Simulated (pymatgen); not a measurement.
# In₂Ni₃S₂: powder lines when the lattice is scaled

In₂Ni₃S₂ (space group R3̄m, No. 166), with a = 5.378 Å and c = 13.482 Å (computed by DFT). Kinematic patterns for Cu Kα radiation (1.5418 Å), computed for this cell and for copies with all axes scaled by +0.5 % and +2.0 %.

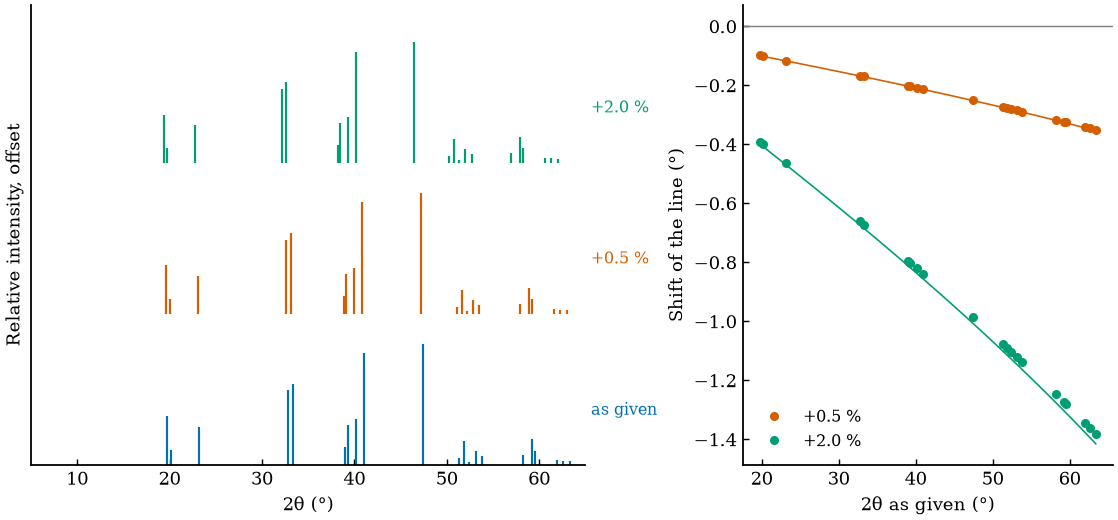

When every axis grows by 2.0 %, (003) at 19.75° moves by −0.39° and (303) at 63.39° by −1.38°. Differentiating Bragg's law gives Δ(2θ) = −2 tan θ · Δd/d (the curves on the right), so the same strain shifts lines at high angles most. That's why lattice constants are best taken from them.

What the underlying runs cost (pymatgen, X-ray powder pattern, In2Ni3S2): 3 runs, 1.5 to 1.6 s each, on 1 thread of Arm Neoverse V1, shared host.
